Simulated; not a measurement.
# Phonon branches of LiAl₃

LiAl₃, cubic, space group Pm3̄m (No. 221), a = 4.000 Å. Frequencies computed with PBEsol by density-functional perturbation theory on 4 × 4 × 4 wavevectors, at the computed lattice constants. The density of states beside it is slightly smoothed.

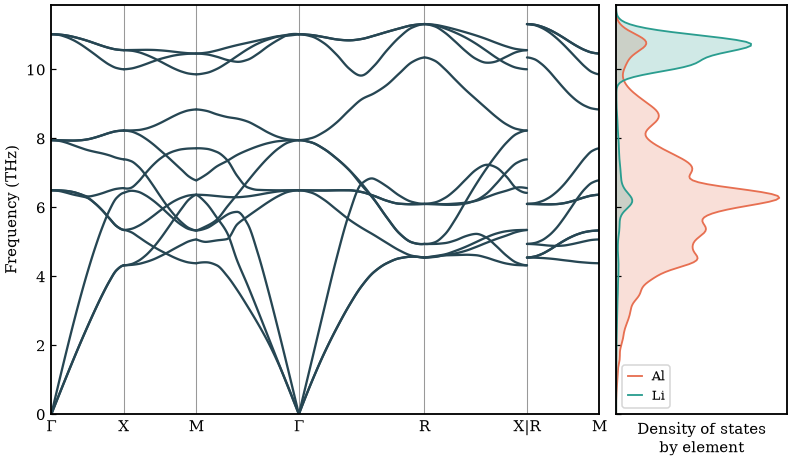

## Questions

1. What do the slopes of the acoustic branches at Γ tell?
2. Which of the acoustic branches coincide along a line from Γ?
3. How many atoms does the primitive cell hold, judging by the number of branches?
4. What is the highest frequency on the path, in THz and in meV?

## Answers

1. The slopes of the acoustic branches next to Γ give speeds of sound towards X of 4.2 km/s for the two transverse waves and 7.1 km/s for the longitudinal one.
2. Along Γ–X, for example, the two lowest branches coincide: they are the transverse acoustic pair, which reaches 4.32 THz at X.
3. Four: there are 12 branches, three for each atom.
4. 11.32 THz, which is 46.8 meV.

In the lowest 30 % of the frequency range Al has 93 % of the density of states, in the highest quarter Li has 69 %.

The run says nothing on whether this crystal structure is the stable one.

Run time: 8.1 min on 4 threads of Arm Neoverse V1, shared host (DFPT phonons, PBEsol, LiAl3, 4 atoms, k-mesh 12×12×12, cutoff 420 eV, q-mesh 4×4×4).
